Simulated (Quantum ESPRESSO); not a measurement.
# VAu4: parallel moments in the primitive cell

Aim: the moments that VAu4 holds when they start parallel.

Calculated with Quantum ESPRESSO 7.5; PBE; plane waves with GBRV 1.5 PBE potentials, no spin-orbit coupling.

**1. Set-up**

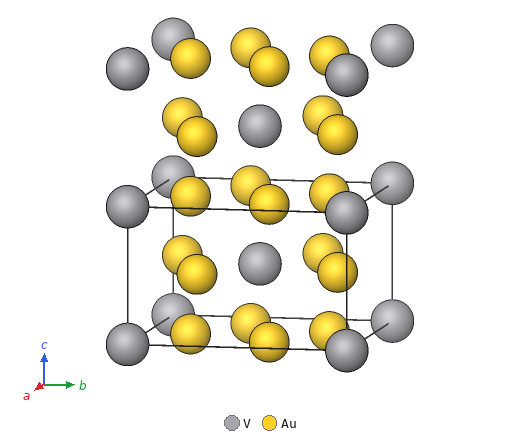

The starting structure, seen slightly off an axis (vanadium grey, gold yellow). 1×1×2 cells are drawn. This picture shows the conventional cell, with its axes. Some periodic images of atoms are drawn too.

The cell comes from Materials Project 2023-11-01, a database of computed structures, and need not be the stable phase.

**2. Run 1 (ferro +)**

The signs are those of the starting moments on the seeded atoms, the atoms that are given a moment.

File pw.in:

```
&CONTROL
  calculation = 'scf'
  prefix = 'pwscf'
  outdir = './tmp'
  pseudo_dir = './pseudo'
  disk_io = 'nowf'
/
&SYSTEM
  ibrav = 0
  celldm(1) = 8
  nat = 5
  ntyp = 2
  ecutwfc = 40
  ecutrho = 280
  nbnd = 39
  occupations = 'smearing'
  smearing = 'fd'
  degauss = 0.00999582
  nspin = 2
  starting_magnetization(1) = 0.1154
  starting_magnetization(2) = 0
/
&ELECTRONS
  conv_thr = 1d-08
  electron_maxstep = 150
  mixing_beta = 0.3
/
ATOMIC_SPECIES
V      50.9415 v_pbe_v1.4.uspp.F.UPF
Au    196.9666 au_pbe_v1.uspp.F.UPF
CELL_PARAMETERS alat
  -0.7666442138452    0.7666442138452    0.4759813864059
   0.7666442138452   -0.7666442138452    0.4759813864059
   0.7666442138452    0.7666442138452   -0.4759813864059
ATOMIC_POSITIONS crystal
V       0.0000000000    0.0000000000    0.0000000000
Au      0.6034164200    0.2047435500    0.8081599700
Au      0.3965835800    0.7952564500    0.1918400300
Au      0.2047435500    0.3965835800    0.6013271300
Au      0.7952564500    0.6034164200    0.3986728700
K_POINTS automatic
8 8 8 0 0 0
```

On the command line:

```bash
$ OMP_NUM_THREADS=1 mpirun -n 4 pw.x -nk 4 -in pw.in > pw.out
```

The program printed:

```text
Program PWSCF v.7.5 starts

     Message from routine setup:
     using ibrav=0 with symmetry is DISCOURAGED, use correct ibrav instead

     K-points division:     npool     =       4
     Subspace diagonalization in iterative solution of the eigenvalue problem:

     G-vector sticks info
     --------------------
     sticks:   dense  smooth     PW     G-vecs:    dense   smooth      PW
     Sum        1479     841    285                45353    19571    3949

     Using Slab Decomposition

     bravais-lattice index     =            0
     lattice parameter (alat)  =       8.0000  a.u.
     unit-cell volume          =     572.9380 (a.u.)^3
     number of atoms/cell      =            5
     number of atomic types    =            2
     number of electrons       =        57.00
     number of Kohn-Sham states=           39
     kinetic-energy cutoff     =      40.0000  Ry
     charge density cutoff     =     280.0000  Ry
     scf convergence threshold =      1.0E-08
     mixing beta               =       0.3000
     number of iterations used =            8  plain     mixing
     Exchange-correlation= SLA  PW   PBE  PBE
                           (   1   4   3   4   0   0   0)

     celldm(1)=   8.000000  celldm(2)=   0.000000  celldm(3)=   0.000000
     celldm(4)=   0.000000  celldm(5)=   0.000000  celldm(6)=   0.000000

     crystal axes: (cart. coord. in units of alat)
               a(1) = (  -0.766644   0.766644   0.475981 )
               a(2) = (   0.766644  -0.766644   0.475981 )
               a(3) = (   0.766644   0.766644  -0.475981 )

     reciprocal axes: (cart. coord. in units 2 pi/alat)
               b(1) = ( -0.000000  0.652193  1.050461 )
               b(2) = (  0.652193 -0.000000  1.050461 )
               b(3) = (  0.652193  0.652193  0.000000 )

     PseudoPot. # 1 for V  read from file:
     v_pbe_v1.4.uspp.F.UPF
     Pseudo is Ultrasoft + core correction, Zval = 13.0
     Generated by new atomic code, or converted to UPF format
     Using radial grid of  853 points,  6 beta functions with:
                l(1) =   0
                l(2) =   0
                l(3) =   1
                l(4) =   1
                l(5) =   2
                l(6) =   2
     Q(r) pseudized with  8 coefficients,  rinner =    1.100   1.100   1.100
                                                       1.100   1.100

     PseudoPot. # 2 for Au read from file:
     au_pbe_v1.uspp.F.UPF
     Pseudo is Ultrasoft + core correction, Zval = 11.0
     Generated by new atomic code, or converted to UPF format
     Using radial grid of  985 points,  7 beta functions with:
                l(1) =   0
                l(2) =   0
                l(3) =   1
                l(4) =   1
                l(5) =   2
                l(6) =   2
                l(7) =   3
     Q(r) pseudized with  6 coefficients,  rinner =    1.900   1.900   1.900
                                                       1.900   1.900   1.900
                                                       1.900

     atomic species   valence    mass     pseudopotential
     V                13.00    50.94150     V ( 1.00)
     Au               11.00   196.96660     Au( 1.00)

     Starting magnetic structure
     atomic species   magnetization
     V               0.115
     Au              0.000

      8 Sym. Ops., with inversion, found

   Cartesian axes

     site n.     atom                  positions (alat units)
         1        V      tau(   1) = (   0.0000000   0.0000000   0.0000000  )
         2        Au     tau(   2) = (   0.3139309   0.9252114  -0.0000000  )
         3        Au     tau(   3) = (   0.4527133  -0.1585672   0.4759814  )
         4        Au     tau(   4) = (   0.6080770   0.3139309  -0.0000000  )
         5        Au     tau(   5) = (   0.1585672   0.4527133   0.4759814  )

     number of k points=    78  Fermi-Dirac smearing, width (Ry)=  0.0100
                       cart. coord. in units 2pi/alat
        k(    1) = (   0.0000000   0.0000000   0.0000000), wk =   0.0019531
        k(    2) = (   0.0815241   0.0815241   0.0000000), wk =   0.0078125
        k(    3) = (   0.1630483   0.1630483   0.0000000), wk =   0.0078125
        k(    4) = (   0.2445724   0.2445724   0.0000000), wk =   0.0078125
        k(    5) = (  -0.3260965  -0.3260965   0.0000000), wk =   0.0039062
        [... 73 further k-points ...]

     Dense  grid:    45353 G-vectors     FFT dimensions: (  54,  54,  54)

     Smooth grid:    19571 G-vectors     FFT dimensions: (  40,  40,  40)

     Generating pointlists ...
     new r_m :   0.2788 (alat units)  2.2300 (a.u.) for type    1
     new r_m :   0.2761 (alat units)  2.2085 (a.u.) for type    2

     Initial potential from superposition of free atoms

     starting charge      56.9983, renormalised to      57.0000

     negative rho (up, down):  4.513E-04 3.572E-04
     Starting wfcs are   46 randomized atomic wfcs

     Self-consistent Calculation

     iteration #  1     ecut=    40.00 Ry     beta= 0.30
     Davidson diagonalization with overlap
     ethr =  1.00E-02,  avg # of iterations =  3.9

     negative rho (up, down):  2.024E-04 4.030E-04

     total energy              =    -603.91481270 Ry
     estimated scf accuracy    <       2.94540741 Ry

     total magnetization       =     2.17 Bohr mag/cell
     absolute magnetization    =     2.27 Bohr mag/cell

     iteration #  2     ecut=    40.00 Ry     beta= 0.30
     Davidson diagonalization with overlap
     ethr =  5.17E-03,  avg # of iterations =  2.2

     negative rho (up, down):  2.913E-04 4.672E-04

     total energy              =    -604.80174510 Ry
     estimated scf accuracy    <       5.64021782 Ry

     total magnetization       =     0.14 Bohr mag/cell
     absolute magnetization    =     0.16 Bohr mag/cell

     iteration #  3     ecut=    40.00 Ry     beta= 0.30
     Davidson diagonalization with overlap
     ethr =  5.17E-03,  avg # of iterations =  1.8

     negative rho (up, down):  2.989E-04 8.377E-04

     total energy              =    -604.85205362 Ry
     estimated scf accuracy    <       0.53769048 Ry

     total magnetization       =     1.21 Bohr mag/cell
     absolute magnetization    =     1.27 Bohr mag/cell

     [... further iterations left out ...]

     iteration # 17     ecut=    40.00 Ry     beta= 0.30
     Davidson diagonalization with overlap
     ethr =  6.77E-10,  avg # of iterations =  2.0

     negative rho (up, down):  2.011E-05 1.472E-03

     total energy              =    -605.03973715 Ry
     estimated scf accuracy    <       0.00000004 Ry

     total magnetization       =     2.03 Bohr mag/cell
     absolute magnetization    =     2.26 Bohr mag/cell

     iteration # 18     ecut=    40.00 Ry     beta= 0.30
     Davidson diagonalization with overlap
     ethr =  7.23E-11,  avg # of iterations =  2.0

     negative rho (up, down):  2.015E-05 1.472E-03

     total energy              =    -605.03973717 Ry
     estimated scf accuracy    <       0.00000002 Ry

     total magnetization       =     2.03 Bohr mag/cell
     absolute magnetization    =     2.26 Bohr mag/cell

     iteration # 19     ecut=    40.00 Ry     beta= 0.30
     Davidson diagonalization with overlap
     ethr =  3.17E-11,  avg # of iterations =  2.6

     negative rho (up, down):  2.007E-05 1.472E-03

     total energy              =    -605.03973717 Ry
     estimated scf accuracy    <       0.00000001 Ry

     total magnetization       =     2.03 Bohr mag/cell
     absolute magnetization    =     2.26 Bohr mag/cell

     iteration # 20     ecut=    40.00 Ry     beta= 0.30
     Davidson diagonalization with overlap
     ethr =  2.24E-11,  avg # of iterations =  3.1

     negative rho (up, down):  2.010E-05 1.472E-03

     Magnetic moment per site  (integrated on atomic sphere of radius R)
     atom   1 (R=0.279)  charge= 11.4960  magn=  1.9162
     atom   2 (R=0.276)  charge=  9.2542  magn= -0.0019
     atom   3 (R=0.276)  charge=  9.2542  magn= -0.0019
     atom   4 (R=0.276)  charge=  9.2542  magn= -0.0019
     atom   5 (R=0.276)  charge=  9.2542  magn= -0.0019

     End of self-consistent calculation

     Number of k-points >= 100: set verbosity='high' to print the bands.

     the Fermi energy is    15.3775 ev

!    total energy              =    -605.03973718 Ry
     estimated scf accuracy    <          5.1E-09 Ry
     smearing contrib. (-TS)   =      -0.01922536 Ry
     internal energy E=F+TS    =    -605.02051183 Ry

     The total energy is F=E-TS. E is the sum of the following terms:
     one-electron contribution =     -18.12240930 Ry
     hartree contribution      =      68.67091178 Ry
     xc contribution           =    -268.61245222 Ry
     ewald contribution        =    -386.95656208 Ry

     total magnetization       =     2.03 Bohr mag/cell
     absolute magnetization    =     2.26 Bohr mag/cell

     convergence has been achieved in  20 iterations

=------------------------------------------------------------------------------=
   JOB DONE.
=------------------------------------------------------------------------------=
```

Wall time 2.3 min (4 MPI ranks of Arm Neoverse V2, shared host); peak memory 0.91 GiB; 9.1 min of CPU time.

Spin moment in the atom's sphere by atom:

| atom | spin moment in the atom's sphere (μB) |
| --- | --- |
| V1 | 1.92 |
| Au2 | 0.00 |
| Au3 | 0.00 |
| Au4 | 0.00 |
| Au5 | 0.00 |

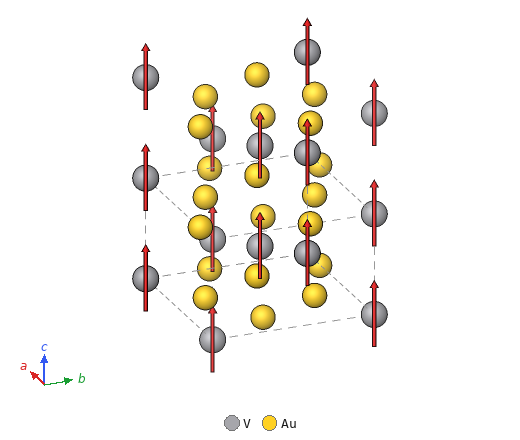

Spin moment in the atom's sphere as arrows, the longest 1.92 μB. Up and down stand for the sign. Arrows give size and sign along the axis of quantisation, drawn up and down the page. 1×1×2 conventional cells are drawn. Some periodic images of atoms are drawn too.

Read from the output:

```yaml
smearing_term_ts: 0.2616 eV
magnetization: 2.027 μB
absolute_magnetization: 2.256 μB
final_state: ferromagnetic
```

**3. Run 2 (no spin polarisation)**

Changes to pw.in since step 2:

```diff
@@ -14,3 +14,3 @@
   ecutrho = 280
-  nbnd = 39
+  nbnd = 38
   occupations = 'smearing'
@@ -18,5 +18,2 @@
   degauss = 0.00999582
-  nspin = 2
-  starting_magnetization(1) = 0.1154
-  starting_magnetization(2) = 0
 /
```

The program printed:

```text
[banner, memory and clock lines left out]
Program PWSCF v.7.5 starts

     Message from routine setup:
     using ibrav=0 with symmetry is DISCOURAGED, use correct ibrav instead

     bravais-lattice index     =            0
     lattice parameter (alat)  =       8.0000  a.u.
     unit-cell volume          =     572.9380 (a.u.)^3
     number of atoms/cell      =            5
     number of atomic types    =            2
     number of electrons       =        57.00
     number of Kohn-Sham states=           38
     kinetic-energy cutoff     =      40.0000  Ry
     charge density cutoff     =     280.0000  Ry
     scf convergence threshold =      1.0E-08
     mixing beta               =       0.3000
     number of iterations used =            8  plain     mixing
     Exchange-correlation= SLA  PW   PBE  PBE
                           (   1   4   3   4   0   0   0)

     celldm(1)=   8.000000  celldm(2)=   0.000000  celldm(3)=   0.000000
     celldm(4)=   0.000000  celldm(5)=   0.000000  celldm(6)=   0.000000

     crystal axes: (cart. coord. in units of alat)
               a(1) = (  -0.766644   0.766644   0.475981 )
               a(2) = (   0.766644  -0.766644   0.475981 )
               a(3) = (   0.766644   0.766644  -0.475981 )

     reciprocal axes: (cart. coord. in units 2 pi/alat)
               b(1) = ( -0.000000  0.652193  1.050461 )
               b(2) = (  0.652193 -0.000000  1.050461 )
               b(3) = (  0.652193  0.652193  0.000000 )

     PseudoPot. # 1 for V  read from file:
     v_pbe_v1.4.uspp.F.UPF
     Pseudo is Ultrasoft + core correction, Zval = 13.0

     PseudoPot. # 2 for Au read from file:
     au_pbe_v1.uspp.F.UPF
     Pseudo is Ultrasoft + core correction, Zval = 11.0

     atomic species   valence    mass     pseudopotential
     V                13.00    50.94150     V ( 1.00)
     Au               11.00   196.96660     Au( 1.00)

      8 Sym. Ops., with inversion, found

   Cartesian axes

     site n.     atom                  positions (alat units)
         1        V      tau(   1) = (   0.0000000   0.0000000   0.0000000  )
         2        Au     tau(   2) = (   0.3139309   0.9252114  -0.0000000  )
         3        Au     tau(   3) = (   0.4527133  -0.1585672   0.4759814  )
         4        Au     tau(   4) = (   0.6080770   0.3139309  -0.0000000  )
         5        Au     tau(   5) = (   0.1585672   0.4527133   0.4759814  )

     number of k points=    78  Fermi-Dirac smearing, width (Ry)=  0.0100
                       cart. coord. in units 2pi/alat
        k(    1) = (   0.0000000   0.0000000   0.0000000), wk =   0.0039062
        k(    2) = (   0.0815241   0.0815241   0.0000000), wk =   0.0156250
        k(    3) = (   0.1630483   0.1630483   0.0000000), wk =   0.0156250
        k(    4) = (   0.2445724   0.2445724   0.0000000), wk =   0.0156250
        k(    5) = (  -0.3260965  -0.3260965   0.0000000), wk =   0.0078125
        [... 73 further k-points ...]

     Dense  grid:    45353 G-vectors     FFT dimensions: (  54,  54,  54)

     Smooth grid:    19571 G-vectors     FFT dimensions: (  40,  40,  40)

     Initial potential from superposition of free atoms

     starting charge      56.9983, renormalised to      57.0000

     negative rho (up, down):  8.085E-04 0.000E+00
     Starting wfcs are   46 randomized atomic wfcs

     Self-consistent Calculation

     iteration #  1     ecut=    40.00 Ry     beta= 0.30
     Davidson diagonalization with overlap
     ethr =  1.00E-02,  avg # of iterations =  3.4

     negative rho (up, down):  6.147E-04 0.000E+00

     total energy              =    -603.88980358 Ry
     estimated scf accuracy    <       2.94769510 Ry

     iteration #  2     ecut=    40.00 Ry     beta= 0.30
     Davidson diagonalization with overlap
     ethr =  5.17E-03,  avg # of iterations =  2.4

     negative rho (up, down):  7.673E-04 0.000E+00

     total energy              =    -604.82072148 Ry
     estimated scf accuracy    <       5.60226807 Ry

     [... further iterations left out ...]

     iteration # 13     ecut=    40.00 Ry     beta= 0.30
     Davidson diagonalization with overlap
     ethr =  8.08E-10,  avg # of iterations =  4.0

     negative rho (up, down):  8.656E-04 0.000E+00

     total energy              =    -605.02066912 Ry
     estimated scf accuracy    <       0.00000004 Ry

     iteration # 14     ecut=    40.00 Ry     beta= 0.30
     Davidson diagonalization with overlap
     ethr =  7.57E-11,  avg # of iterations =  3.4

     negative rho (up, down):  8.656E-04 0.000E+00

     End of self-consistent calculation

     [... lines left out ...]
     the Fermi energy is    15.5323 ev

!    total energy              =    -605.02066913 Ry
     estimated scf accuracy    <          1.4E-09 Ry
     smearing contrib. (-TS)   =      -0.02640452 Ry
     internal energy E=F+TS    =    -604.99426461 Ry

     The total energy is F=E-TS. E is the sum of the following terms:
     one-electron contribution =     -17.90697939 Ry
     hartree contribution      =      68.34789783 Ry
     xc contribution           =    -268.47862096 Ry
     ewald contribution        =    -386.95656208 Ry

     convergence has been achieved in  14 iterations
```

The job ended after 52 s (4 MPI ranks; peak memory 0.74 GiB).

Numbers from this step:

| Property | Result |
| --- | --- |
| smearing term TS | 0.3593 eV |
| final state | non-magnetic (no spin polarisation) |

**4. What a mistake does**

As a test, an input with a fault in it is run.

File pw.in:

```
&CONTROL
  calculation = 'scf'
  prefix = 'pwscf'
  outdir = './tmp'
  pseudo_dir = './pseudo'
  disk_io = 'nowf'
/
&SYSTEM
  ibrav = 0
  nat = 5
  ntyp = 2
  ecutwfc = 40
  ecutrho = 280
  nbnd = 39
  occupations = 'smearing'
  smearing = 'fd'
  degauss = 0.00999582
  nspin = 2
  tot_magnetization = 400
  starting_magnetization(1) = 0.1154
  starting_magnetization(2) = 0
/
&ELECTRONS
  conv_thr = 1d-08
  electron_maxstep = 75
  mixing_beta = 0.3
/
ATOMIC_SPECIES
V      50.9415 v_pbe_v1.4.uspp.F.UPF
Au    196.9666 au_pbe_v1.uspp.F.UPF
CELL_PARAMETERS angstrom
  -3.2455251747    3.2455251747    2.0150280200
   3.2455251747   -3.2455251747    2.0150280200
   3.2455251747    3.2455251747   -2.0150280200
ATOMIC_POSITIONS crystal
V       0.0000000000    0.0000000000    0.0000000000
Au      0.6034164200    0.2047435500    0.8081599700
Au      0.3965835800    0.7952564500    0.1918400300
Au      0.2047435500    0.3965835800    0.6013271300
Au      0.7952564500    0.6034164200    0.3986728700
K_POINTS automatic
8 8 8 0 0 0
```

The program printed:

```text
     [... lines left out ...]
Program PWSCF v.7.5 starts
     [... lines left out ...]
     Error in routine setup (1):
     too few spin up bands
 %%%%%%%%%%%%%%%%%%%%%%%%%%%%%%%%%%%%%%%%%%%%%%%%%%%%%%%%%%%%%%%%%%%%%%%%%%%%%%
     stopping ...
```

Wall time 0.64 s (4 MPI ranks); peak memory 0.05 GiB.

The program refused the input before any cycle.

The program's message: “setup (1): too few spin up bands”

The fault put into the input: tot_magnetization larger than the electron count.

**5. The states side by side**

An order is kept where moments of 0.15 μB or more survive with the typed signs; meshes match where a doubled cell samples the same k points as the first cell.

Orders:

| start | final state | typed order kept | energy over the lowest (meV a seeded atom) | largest site moment (μB) | net moment (μB a cell of the first run) | mesh matched | CPU time (s) |
| --- | --- | --- | --- | --- | --- | --- | --- |
| ferro + | ferromagnetic | yes | 0 | 1.916 | 2.027 | yes | 548.2 |
| no spin polarisation | non-magnetic | - | 259.4 | 0 | 0 | yes | 206.1 |

**6. Results**

```yaml
state_found: ferromagnetic (from ferro +)
largest_site_moment: 1.92 μB
state_without_moments: 259 meV a seeded atom higher
```

**Reading.** No opposed start was run, so this says nothing of the order that the crystal takes. Energies are free energies at an electronic temperature of 1580 K, which lowers moments and differences where the moments are itinerant.

[Logs and program files are shortened in this print: banners, set-up blocks, solver, clock and traceback lines can be left out without a mark of their own.]

[Logs are printed without paths, hosts, clocks, repeated set-up lines and the standing remarks that a program may print on its own settings, such as how far it seeks lower states.]

[Hosts, paths, dates, database ids (printed as entryN), source tags and the programs' standing remarks are cut or masked in the printed files.]

[Where a cell is said to come from a database of computed structures, the database is the Materials Project.]
